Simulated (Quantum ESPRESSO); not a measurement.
# Counting the atoms in a cell of BaTiO₃

BaTiO₃ in the tetragonal space group P4mm, with a = 3.957 Å and c = 4.051 Å. Cell and atoms were relaxed with PBEsol in Quantum ESPRESSO.

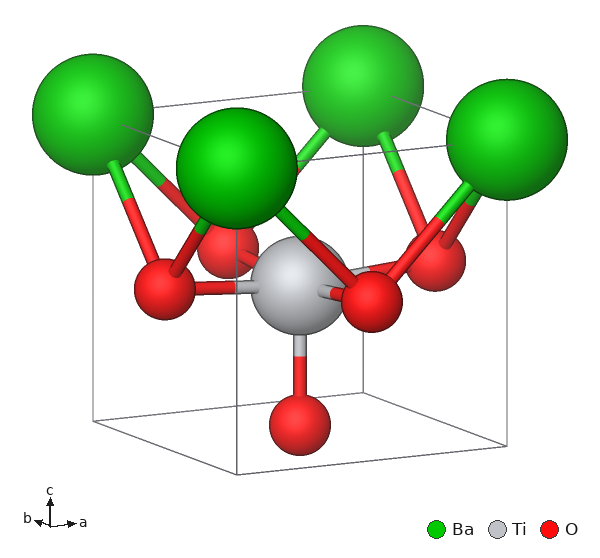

An atom on a face belongs half to this cell, one on an edge a quarter and one at a corner an eighth, since the neighbouring cells share it. That gives:

| element | place | drawn | share of each | atoms |
| --- | --- | --- | --- | --- |
| Ba | on an edge | 4 | 1/4 | 1 |
| Ti | inside | 1 | 1 | 1 |
| O | on a face | 4 | 1/2 | 2 |
| O | inside | 1 | 1 | 1 |

So the cell holds 1 Ba, 1 Ti and 3 O, which is one formula unit of BaTiO₃.

Its volume is 63.43 Å³ and the atoms in it weigh 233.19 u, so the density is 233.19 × 1.6605 / 63.43 = 6.11 g/cm³.

Measured cost: 1.8 min on 8 MPI ranks of Arm Neoverse V2, shared host (Quantum ESPRESSO's pw.x, cell relaxation, PBEsol, BaTiO3, 5 atoms, k-mesh 6×6×6, cutoff 1142.9 eV).

[This study's Quantum ESPRESSO runs used version 7.5.]
